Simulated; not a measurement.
# Exchange couplings of CrO₂

CrO₂ in the tetragonal space group P4₂/mnm; a = 4.421 Å and c = 2.917 Å. The couplings belong to the ferromagnetic state, computed with PBEsol+U (a plane-wave cutoff of 420 eV and 6 × 6 × 8 k-points), with U = 2.8 eV on Cr d; the moments are 1.92 μB on Cr, counted near the atoms alone. They come from small turns of the moments, whose directions were held while everything else could respond. J is defined by E = −Σ J(ij) e(i)·e(j), with unit vectors along the moments and each pair counted twice, so positive values favour parallel moments.

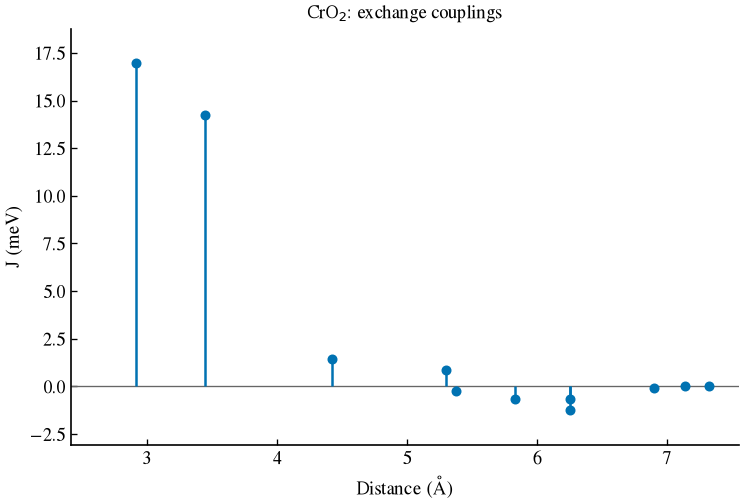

The strongest coupling, 16.9 meV, joins Cr–Cr pairs 2.92 Å apart (2 neighbours) and favours parallel moments. The next strongest, 14.2 meV at 3.45 Å, also favours parallel moments. No pair farther apart than 3.45 Å has more than a tenth of the largest coupling (pairs were taken out to 10.8 Å). As a check, the couplings were set against total energies of other collinear orders: the costliest of the five lies 265.3 meV a magnetic atom above this state in self-consistent runs, and 224.2 meV by the couplings. The measured Curie temperature is about 393 K (arXiv:cond-mat/0701671).

The larger couplings, nearest first:

| pair | distance (Å) | neighbours | J (meV) |
| --- | --- | --- | --- |
| Cr–Cr | 2.92 | 2 | 16.9 |
| Cr–Cr | 3.45 | 8 | 14.2 |
| Cr–Cr | 4.42 | 4 | 1.43 |
| Cr–Cr | 5.30 | 8 | 0.88 |
| Cr–Cr | 6.25 | 4 | −1.23 to −0.63 |

What the underlying runs cost (PBEsol+U, spin-polarised, CrO2, cutoff 420 eV), all on 4 threads of Arm Neoverse V1, shared host:

| run | atoms | k-mesh | wall time |
| --- | --- | --- | --- |
| SCF | 12 | 5×5×8 | 18 s |
| SCF | 6 | 6×6×8 | 6.6 s |
| SCF | 12 | 6×6×4 | 10 s |
| SCF | 12 | 5×5×10 | 13 s |
| SCF | 12 | 6×3×8 | 14 s |
| SCF, exchange couplings and bands, from a saved state | 6 | 6×6×8 | 2.1 min |

Each time is that of one step. Some steps read the files of earlier runs, which need not all be listed here.
